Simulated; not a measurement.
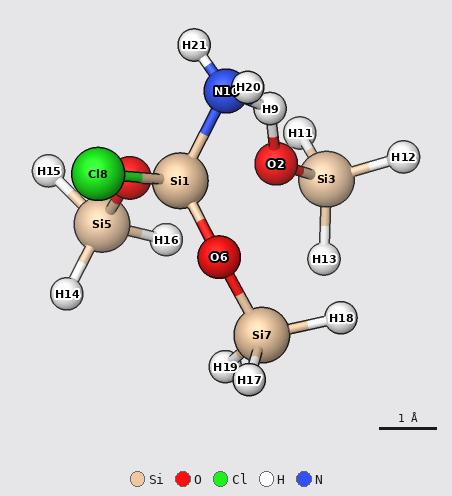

**Figure 1.** The structure as given in the input (ball-and-stick view, seen at a tilt; atoms are numbered from 1 in the order of the input).

# Geometry relaxation of Si4NH12ClO3 (part 1 of 3)

- system: Si4NH12ClO3
- method: RKS PBE0-D4/def2-SVP

The input holds or restrains some coordinates. Figures and captions count atoms from 1; the log counts them from 0 in places.

The program's output
```
Functional definition: PBE0
  name "PBE0"
  cite "Adamo & Barone, J. Chem. Phys. 110, 6158 (1999) doi:10.1063/1.478522"
  cite "Perdew, Burke & Ernzerhof, Phys. Rev. Lett. 77, 3865 (1996) doi:10.1103/PhysRevLett.77.3865"
  parent pbe
  parameter a = 0.25
  parameter kappa = 0.804
  parameter beta = 0.06672455060314922
  exchange = (1 - a)*pbe_x(kappa = kappa, mu = beta*pi^2/3) + a*exact_x
  correlation = pbe_c(beta = beta)
2092 factors; integrals over basis functions are off by at most 6.1e-4 eV
mean field evaluation 1: about -51808.1398 eV, gradient 8.4e1 eV
mean field evaluation 2: about -51791.8605 eV, gradient 1.2e2 eV
mean field evaluation 4: about -51820.3854 eV, gradient 5.8e0 eV
mean field evaluation 8: about -51820.4602 eV, gradient 3.8e-1 eV
mean field evaluation 16: about -51820.4605 eV, gradient 2.9e-5 eV
mean field -51820.46048608 eV, -1904.3667976937 hartree, gradient 2.9e-5 eV, S^2 0.000000; 0 other end points of the search recorded, 0 dependent functions left out
the calculation of the forces begins
reference -51820.46052590 eV, -1904.3667991569 hartree; 58, 58 occupied and 148, 148 virtual orbitals, 2092 factors
relax step   1: F+E_penalty+E_count = -51821.13413238 eV  Δ(F+E_penalty+E_count) = +0.000e0 eV  max|allowed force component| = 9.997e-1 eV/Å  Δτ_max = 0.0000 Å  (28 SCF iters, accepted)
  distance Si 0 - N 9 held at 1.838858 Å   reaction = +2.4337e-1 eV/Å
  distance O 1 - H 8 held at 1.249165 Å   reaction = +7.8367e-1 eV/Å
  distance Si 0 - O 1 held at 2.147224 Å   reaction = +1.0861e0 eV/Å
  distance H 8 - N 9 held at 1.231750 Å   reaction = +5.8261e-1 eV/Å
these checks for a lower state are left out or cut short: starts, cluster_reference, orbital_swaps, neighbouring_geometries, increment
2092 factors; integrals over basis functions are off by at most 6.7e-4 eV
mean field -51820.83033574 eV, -1904.3803894180 hartree, gradient 8.9e-6 eV, S^2 0.000000; 0 other end points of the search recorded, 0 dependent functions left out
[... from here on the field's lines of each further geometry are left out, up to the last ...]
relax step   2: F+E_penalty+E_count = -51821.49198264 eV  Δ(F+E_penalty+E_count) = -3.579e-1 eV  max|allowed force component| = 6.785e-1 eV/Å  Δτ_max = 0.1426 Å  (29 SCF iters, accepted)
relax step   3: F+E_penalty+E_count = -51821.52851639 eV  Δ(F+E_penalty+E_count) = -3.653e-2 eV  max|allowed force component| = 2.593e-1 eV/Å  Δτ_max = 0.0446 Å  (31 SCF iters, accepted)
relax step   4: F+E_penalty+E_count = -51821.55322770 eV  Δ(F+E_penalty+E_count) = -2.471e-2 eV  max|allowed force component| = 2.022e-1 eV/Å  Δτ_max = 0.2000 Å  (28 SCF iters, accepted)
relax step   5: F+E_penalty+E_count = -51821.56217433 eV  Δ(F+E_penalty+E_count) = -8.947e-3 eV  max|allowed force component| = 1.793e-1 eV/Å  Δτ_max = 0.1535 Å  (30 SCF iters, accepted)
relax step   6: F+E_penalty+E_count = -51821.57177030 eV  Δ(F+E_penalty+E_count) = -9.596e-3 eV  max|allowed force component| = 1.391e-1 eV/Å  Δτ_max = 0.0706 Å  (29 SCF iters, accepted)
relax step   7: F+E_penalty+E_count = -51821.58824089 eV  Δ(F+E_penalty+E_count) = -1.647e-2 eV  max|allowed force component| = 2.584e-1 eV/Å  Δτ_max = 0.1950 Å  (28 SCF iters, accepted)
relax step   8: F+E_penalty+E_count = -51821.59771045 eV  Δ(F+E_penalty+E_count) = -9.470e-3 eV  max|allowed force component| = 2.852e-1 eV/Å  Δτ_max = 0.1388 Å  (30 SCF iters, accepted)
relax step   9: F+E_penalty+E_count = -51821.61844272 eV  Δ(F+E_penalty+E_count) = -2.073e-2 eV  max|allowed force component| = 1.544e-1 eV/Å  Δτ_max = 0.2000 Å  (29 SCF iters, accepted)
relax step  10: F+E_penalty+E_count = -51821.62452820 eV  Δ(F+E_penalty+E_count) = -6.085e-3 eV  max|allowed force component| = 8.754e-2 eV/Å  Δτ_max = 0.0423 Å  (29 SCF iters, accepted)
relax step  11: F+E_penalty+E_count = -51821.63014440 eV  Δ(F+E_penalty+E_count) = -5.616e-3 eV  max|allowed force component| = 2.152e-1 eV/Å  Δτ_max = 0.1851 Å  (29 SCF iters, accepted)
relax step  12: F+E_penalty+E_count = -51821.63708793 eV  Δ(F+E_penalty+E_count) = -6.944e-3 eV  max|allowed force component| = 1.735e-1 eV/Å  Δτ_max = 0.0317 Å  (31 SCF iters, accepted)
relax step  13: F+E_penalty+E_count = -51821.64650584 eV  Δ(F+E_penalty+E_count) = -9.418e-3 eV  max|allowed force component| = 6.065e-2 eV/Å  Δτ_max = 0.0795 Å  (30 SCF iters, accepted)
relax step  14: F+E_penalty+E_count = -51821.66138006 eV  Δ(F+E_penalty+E_count) = -1.487e-2 eV  max|allowed force component| = 2.111e-1 eV/Å  Δτ_max = 0.1963 Å  (29 SCF iters, accepted)
relax step  15: F+E_penalty+E_count = -51821.66708688 eV  Δ(F+E_penalty+E_count) = -5.707e-3 eV  max|allowed force component| = 3.782e-1 eV/Å  Δτ_max = 0.1993 Å  (29 SCF iters, accepted)
relax step  16: F+E_penalty+E_count = -51821.68526480 eV  Δ(F+E_penalty+E_count) = -1.818e-2 eV  max|allowed force component| = 2.211e-1 eV/Å  Δτ_max = 0.0658 Å  (29 SCF iters, accepted)
relax step  17: F+E_penalty+E_count = -51821.70492357 eV  Δ(F+E_penalty+E_count) = -1.966e-2 eV  max|allowed force component| = 1.087e-1 eV/Å  Δτ_max = 0.0993 Å  (30 SCF iters, accepted)
relax step  18: F+E_penalty+E_count = -51821.71442304 eV  Δ(F+E_penalty+E_count) = -9.499e-3 eV  max|allowed force component| = 1.937e-1 eV/Å  Δτ_max = 0.1867 Å  (29 SCF iters, accepted)
relax step  19: F+E_penalty+E_count = -51821.68535928 eV  Δ(F+E_penalty+E_count) = +2.906e-2 eV  max|allowed force component| = 6.682e-1 eV/Å  Δτ_max = 0.1731 Å  (29 SCF iters, rejected (line search))
relax step  20: F+E_penalty+E_count = -51821.72552484 eV  Δ(F+E_penalty+E_count) = -1.110e-2 eV  max|allowed force component| = 6.531e-2 eV/Å  Δτ_max = 0.0829 Å  (27 SCF iters, accepted)
relax step  21: F+E_penalty+E_count = -51821.73130639 eV  Δ(F+E_penalty+E_count) = -5.782e-3 eV  max|allowed force component| = 2.515e-2 eV/Å  Δτ_max = 0.0999 Å  (26 SCF iters, accepted)
relax step  22: F+E_penalty+E_count = -51821.73750484 eV  Δ(F+E_penalty+E_count) = -6.198e-3 eV  max|allowed force component| = 7.640e-2 eV/Å  Δτ_max = 0.1463 Å  (27 SCF iters, accepted)
relax step  23: F+E_penalty+E_count = -51821.74067008 eV  Δ(F+E_penalty+E_count) = -3.165e-3 eV  max|allowed force component| = 2.660e-1 eV/Å  Δτ_max = 0.1951 Å  (29 SCF iters, accepted)
relax step  24: F+E_penalty+E_count = -51821.74548176 eV  Δ(F+E_penalty+E_count) = -4.812e-3 eV  max|allowed force component| = 1.616e-1 eV/Å  Δτ_max = 0.0488 Å  (28 SCF iters, accepted)
relax step  25: F+E_penalty+E_count = -51821.75711797 eV  Δ(F+E_penalty+E_count) = -1.164e-2 eV  max|allowed force component| = 8.893e-2 eV/Å  Δτ_max = 0.1999 Å  (30 SCF iters, accepted)
relax step  26: F+E_penalty+E_count = -51821.70821984 eV  Δ(F+E_penalty+E_count) = +4.890e-2 eV  max|allowed force component| = 6.087e-1 eV/Å  Δτ_max = 0.2000 Å  (29 SCF iters, rejected (line search))
relax step  27: F+E_penalty+E_count = -51821.76105700 eV  Δ(F+E_penalty+E_count) = -3.939e-3 eV  max|allowed force component| = 4.118e-2 eV/Å  Δτ_max = 0.1000 Å  (27 SCF iters, accepted)
relax step  28: F+E_penalty+E_count = -51821.76346348 eV  Δ(F+E_penalty+E_count) = -2.406e-3 eV  max|allowed force component| = 5.292e-2 eV/Å  Δτ_max = 0.0982 Å  (26 SCF iters, accepted)
relax step  29: F+E_penalty+E_count = -51821.76441427 eV  Δ(F+E_penalty+E_count) = -9.508e-4 eV  max|allowed force component| = 8.137e-2 eV/Å  Δτ_max = 0.0848 Å  (27 SCF iters, accepted)
relax step  30: F+E_penalty+E_count = -51821.76521788 eV  Δ(F+E_penalty+E_count) = -8.036e-4 eV  max|allowed force component| = 3.487e-2 eV/Å  Δτ_max = 0.0322 Å  (24 SCF iters, accepted)
the calculation of the forces begins
reference -51821.09606144 eV, -1904.3901546574 hartree; 58, 58 occupied and 148, 148 virtual orbitals, 2092 factors
relax step  31: F+E_penalty+E_count = -51821.76577742 eV  Δ(F+E_penalty+E_count) = -5.595e-4 eV  max|allowed force component| = 3.159e-2 eV/Å  Δτ_max = 0.0404 Å  (27 SCF iters, accepted)
  distance Si 0 - N 9 held at 1.838858 Å   reaction = +2.3913e-2 eV/Å
  distance O 1 - H 8 held at 1.249165 Å   reaction = +3.2228e-2 eV/Å
  distance Si 0 - O 1 held at 2.147224 Å   reaction = +2.8155e-1 eV/Å
  distance H 8 - N 9 held at 1.231750 Å   reaction = -1.3309e-1 eV/Å
2092 factors; integrals over basis functions are off by at most 6.5e-4 eV
mean field evaluation 224: about -51821.0960 eV, gradient 1.2e-3 eV
```

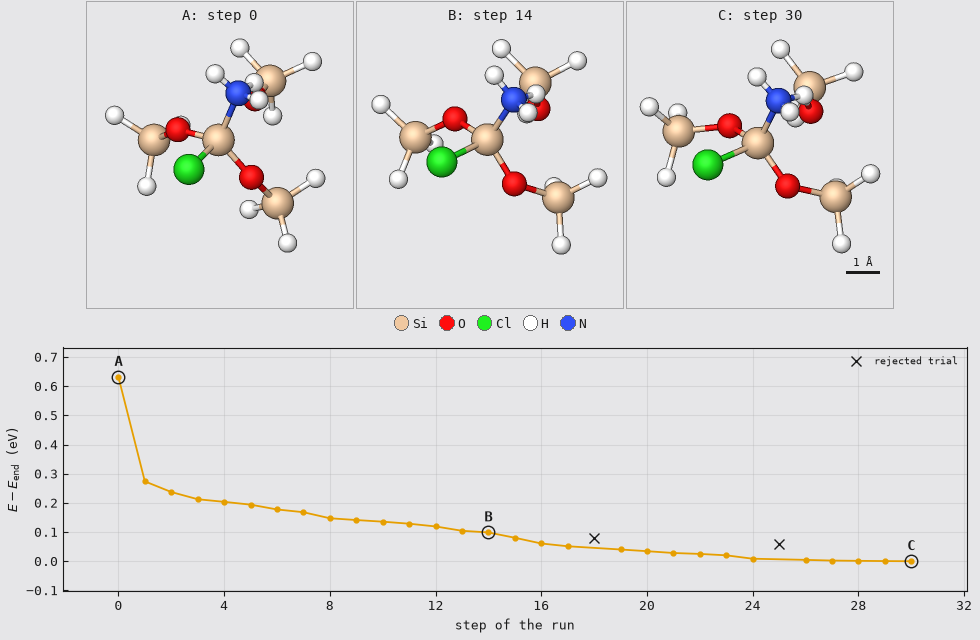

**Figure 2.** Frames of the restrained relaxation (ball-and-stick view, seen at a tilt) above the curves, on which the letters mark them (the first geometry is step 0 here and step 1 in the log).

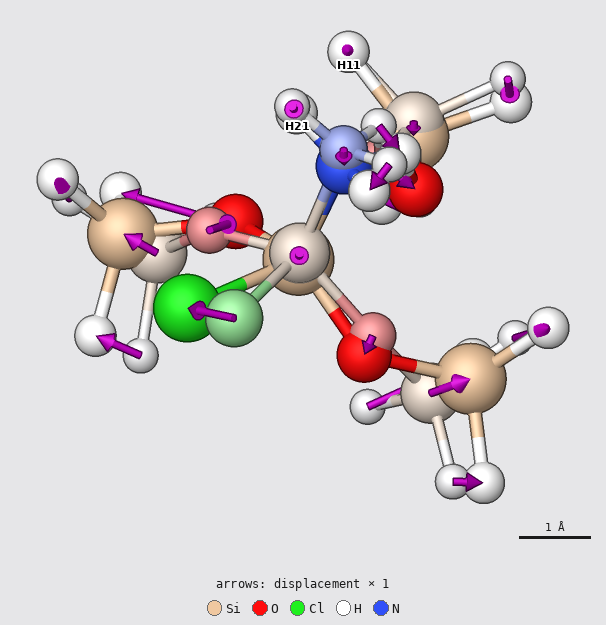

**Figure 3.** Start (faint) and end (solid) with the displacements as pink arrows, at true length (ball-and-stick view, seen at a tilt). The two geometries are laid on each other by the best rigid fit. The largest move after the best rigid fit is that of H19, 1.63 Å. By element the largest moves are H 1.63 Å, Cl 0.98 Å, O 0.82 Å, Si 0.74 Å, N 0.31 Å. Distances before and after: O2–Si3 1.597 → 1.666 Å, Si1–Cl8 2.055 → 2.117 Å, O4–Si5 1.631 → 1.680 Å, Si1–O4 1.604 → 1.643 Å. Among the angles that change: Si1–O6–Si7 148.3° → 132.8°, O4–Si5–H15 100.5° → 110.2°, Si1–O4–Si5 145.3° → 135.8°. The energy falls by 0.632 eV in 30 geometry steps. The largest force component left free by the constraints goes from 1 to 0.032 eV/Å. The line search rejected the trial steps at points 18, 25 (counted from 0) and went back. (Atoms are counted from 1 in the order of the input.)

```
mean field -51821.09602114 eV, -1904.3901531763 hartree, gradient 8.7e-5 eV, S^2 0.000000; 1 other end points of the search recorded, 0 dependent functions left out
the calculation of the forces begins
reference -51821.09606144 eV, -1904.3901546574 hartree; 58, 58 occupied and 148, 148 virtual orbitals, 2092 factors
Total energy: -51821.76581772 eV, -1904.4147677468 hartree
Atom 0 at     0.552562     0.118853     0.893766 Å, force     0.011537     0.018548    -0.295118 eV/Å
Atom 1 at     0.518429     0.157193    -1.252844 Å, force     0.015924     0.027797     0.287384 eV/Å
Atom 2 at    -0.831369     0.378061    -2.204736 Å, force     0.008947    -0.007790     0.004267 eV/Å
Atom 3 at    -1.042345     0.502034     0.793647 Å, force     0.009710    -0.008446     0.018759 eV/Å
Atom 4 at    -2.299753     0.716320     1.887588 Å, force     0.027412    -0.008257    -0.031590 eV/Å
Atom 5 at     1.137258    -1.397831     0.746888 Å, force    -0.011988     0.002871    -0.000203 eV/Å
Atom 6 at     1.373213    -2.409280    -0.577607 Å, force     0.005294     0.011728     0.000744 eV/Å
Atom 7 at     0.860710     0.421671     2.966469 Å, force    -0.002923    -0.007179    -0.005696 eV/Å
Atom 8 at     1.308328     1.023087    -0.820753 Å, force    -0.061500    -0.066470    -0.129601 eV/Å
Atom 9 at     1.697310     1.419808     0.278571 Å, force     0.021609     0.031196     0.127032 eV/Å
Atom 10 at    -1.415447     1.744695    -2.013967 Å, force    -0.000498    -0.000312     0.000028 eV/Å
Atom 11 at    -0.442197     0.244106    -3.643415 Å, force     0.001132     0.002222    -0.001643 eV/Å
Atom 12 at    -1.870170    -0.647959    -1.896968 Å, force    -0.003355     0.000050     0.004682 eV/Å
Atom 13 at    -2.402061    -0.446521     2.810216 Å, force     0.002396    -0.010285     0.019788 eV/Å
Atom 14 at    -2.105131     1.978519     2.653399 Å, force     0.002282     0.016445     0.016596 eV/Å
Atom 15 at    -3.534472     0.817063     1.064440 Å, force    -0.029310     0.007263    -0.017802 eV/Å
Atom 16 at     1.786404    -3.713262     0.018906 Å, force     0.000071     0.001061    -0.001635 eV/Å
Atom 17 at     2.480519    -1.915266    -1.443831 Å, force    -0.000749    -0.003380     0.003583 eV/Å
Atom 18 at     0.123704    -2.622807    -1.358737 Å, force     0.000602    -0.003470     0.002481 eV/Å
Atom 19 at     2.670624     1.265933     0.543367 Å, force     0.001552    -0.000402    -0.000200 eV/Å
Atom 20 at     1.433884     2.365485     0.555700 Å, force     0.001854    -0.003190    -0.001856 eV/Å
Dipole moment:     0.288832     0.576277    -0.136735 e Å
```

Trajectory as extended XYZ (Å, eV, eV/Å), 23 of the 31 frames kept, from step=1 to step=31
```
21
Properties=species:S:1:pos:R:3:forces:R:3 step=1 energy=-51821.13413
Si    0.8659    0.3160    1.0020    0.3670   0.6601  -0.6596
O     0.2670    0.6671   -1.0299    1.3074   0.0659   1.6091
Si   -0.7369    0.5664   -2.2682   -0.4689   0.1072  -0.7738
O    -0.6116    0.7621    1.4388    0.2969   0.4941   0.0133
Si   -2.1742    0.3061    1.5440    0.0230   0.2355   0.2763
O     1.1849   -1.1929    0.5669    0.4206   0.1948   0.1504
Si    0.6994   -2.5484   -0.2046    0.3044   0.0554   0.0962
Cl    1.8033    0.3074    2.8306    0.5304   0.0704   0.9997
H     1.1787    1.4704   -0.7402   -0.0634  -0.2011   0.1762
N     1.8590    1.6772    0.2656   -0.2356  -0.0688  -0.5177
H    -1.7126    1.6642   -2.2067   -0.5373   0.3346  -0.1736
H     0.0841    0.7042   -3.4796    0.0550   0.0002  -0.6921
H    -1.4297   -0.7271   -2.2616   -0.3512  -0.4870  -0.1026
H    -2.2265   -0.9160    2.3493   -0.2791  -0.4681   0.2695
H    -2.7457    1.4683    2.2200   -0.7319   0.2362   0.2299
H    -2.7068    0.0835    0.2033   -0.4201  -0.1249  -0.5177
H     1.5598   -3.5469    0.4269    0.1101  -0.7725  -0.0359
H     0.9781   -2.3761   -1.6273   -0.0109  -0.2006  -0.6605
H    -0.7217   -2.7560    0.0743   -0.5772  -0.2512  -0.0321
H     2.8512    1.4913    0.1880    0.3153  -0.1042   0.0771
H     1.7343    2.5791    0.7085   -0.0546   0.2242   0.2680
21
Properties=species:S:1:pos:R:3:forces:R:3 step=2 energy=-51821.49198
Si    0.8985    0.3399    1.0284    0.3515   0.3420   0.0026
O     0.2910    0.6587   -1.0063    0.7039   0.1804   0.6832
Si   -0.7297    0.5496   -2.2625   -0.4934   0.0222  -0.6784
O    -0.5906    0.7999    1.4612   -0.0389   0.2407   0.1507
Si   -2.1766    0.3626    1.5699   -0.3525   0.0412   0.1828
O     1.2233   -1.1758    0.5763    0.3042  -0.1536   0.1612
Si    0.7494   -2.5383   -0.2251    0.0407  -0.3043  -0.0607
Cl    1.8692    0.3588    2.9047   -0.0340  -0.0008  -0.0547
H     1.2030    1.4620   -0.7175   -0.0840  -0.1138   0.0135
N     1.8908    1.6939    0.2777   -0.1365  -0.0935  -0.2299
H    -1.7653    1.6274   -2.2462   -0.0756   0.0765  -0.0064
H     0.0290    0.6683   -3.5460    0.0056   0.0024  -0.0874
H    -1.4464   -0.7568   -2.2707   -0.0408  -0.1426   0.0401
H    -2.3072   -0.8825    2.3728   -0.0060  -0.0734   0.0607
H    -2.8856    1.4865    2.2409   -0.0610  -0.0212  -0.0093
H    -2.7605    0.1228    0.2265   -0.0254   0.0029  -0.1646
H     1.5519   -3.6595    0.3402   -0.0294  -0.0386  -0.0537
H     1.0027   -2.4202   -1.6824    0.0418   0.0230  -0.1279
H    -0.6970   -2.7922    0.0063   -0.1288   0.0111   0.0178
H     2.8884    1.5001    0.2176    0.0694  -0.0346   0.0623
H     1.7614    2.5947    0.7344   -0.0109   0.0342   0.0981
```

The PBE0-D4/def2-SVP run behind this (21 atoms in its input) took 1.7 min on one NVIDIA H100 GPU, with 4 threads of AMD EPYC 7R13. The command was `dft run in.yaml --threads 4 --pin off --events-out ev --progress --plain --max-ram 46080MiB --backend cuda --devices 0, --max-vram 37GiB`. The host and GPU were shared with other jobs. The program was a development build.
